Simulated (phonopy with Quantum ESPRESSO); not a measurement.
# Vibrational modes of NbB₂

NbB₂, hexagonal, space group P6/mmm (No. 191), with a = 3.072 Å and c = 3.278 Å. Drawn are two of the zone-centre modes. The arrows give direction and relative size of each atom's displacement. Modes computed with LDA in Quantum ESPRESSO and phonopy by finite displacements in a 1 × 1 × 1 supercell (15 × 15 × 14 k-points for the unit cell).

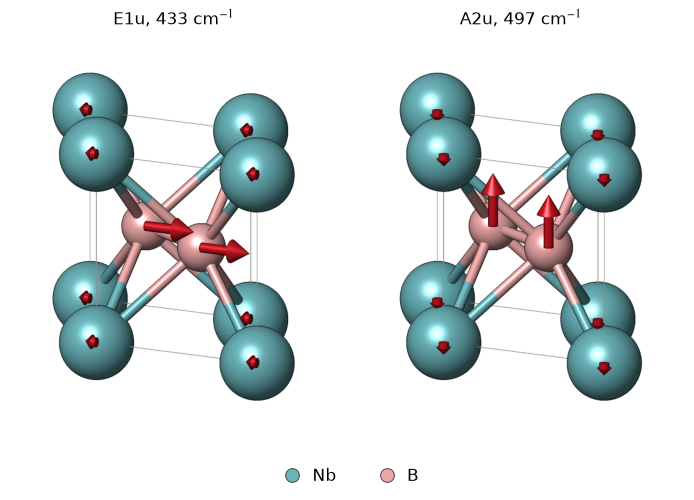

- The E1u mode at 433 cm⁻¹ is twofold, so the motion can also point elsewhere; in it B has 81 % of the kinetic energy.
- The A2u mode at 497 cm⁻¹: B has 81 % of the kinetic energy.

Measured cost: 1.7 min on 4 threads of Arm Neoverse V2, shared host (Quantum ESPRESSO, forces on displaced supercells, LDA, NbB2, 3 atoms, k-mesh 15×15×14, supercell 1×1×1).

[This study's Quantum ESPRESSO runs used version 7.5.]
